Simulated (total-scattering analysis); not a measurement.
# Isotope substitution in glassy 95GeO₂–5Al₂O₃ (mol %)

Glassy 95GeO₂–5Al₂O₃ (mol %) at 300 K, in a periodic box of 602 atoms; classical molecular dynamics, Morse and Coulomb pair potential with partial charges (Pedone, Malavasi, Menziani, Cormack and Segre, J. Phys. Chem. B 110, 11780 (2006)). The density is 3.55 g/cm³. All curves are averages over 8.0 ps. How it was made: 602 atoms placed at random at 3.58 g/cm³, melted at 4000 K for 8 ps, cooled at 150 K/ps. So fast a quench leaves no time for crystals. F(Q) was worked out twice from the same atoms, with all Ge as ⁷⁰Ge and as ⁷³Ge.

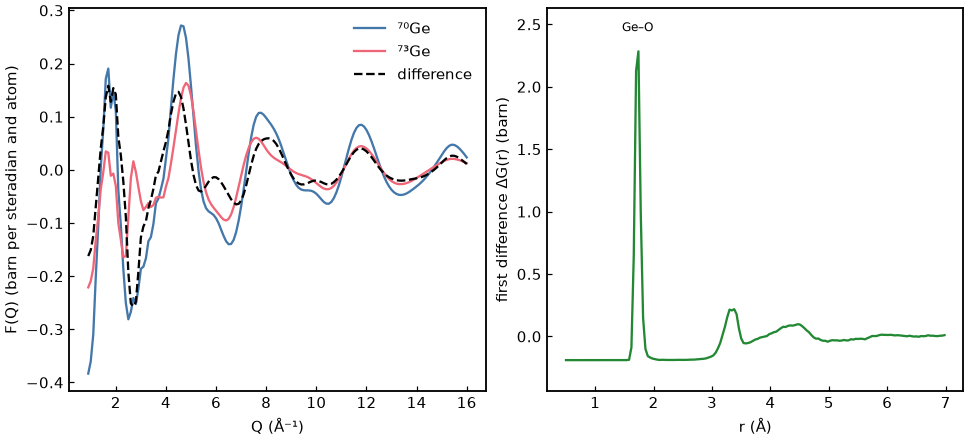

⁷⁰Ge scatters neutrons with a length of 10.00 fm, ⁷³Ge with 5.02 fm. All other atoms scatter as before, so in the difference of the two F(Q) every pair without Ge cancels. What is left weighs Ge–O with 61 %, Ge–Ge with 37 % and Al–Ge with 2 %. The right panel shows the same difference by distance, taken straight from the pair functions: a peak at 1.72 Å for Ge–O.

Unless a measurement is named, the values are calculated.

Measured cost: 94 s on 1 thread of Arm Neoverse V1, shared host (LAMMPS, dynamics of 23947 steps in all, Al10Ge92O199, 602 atoms).
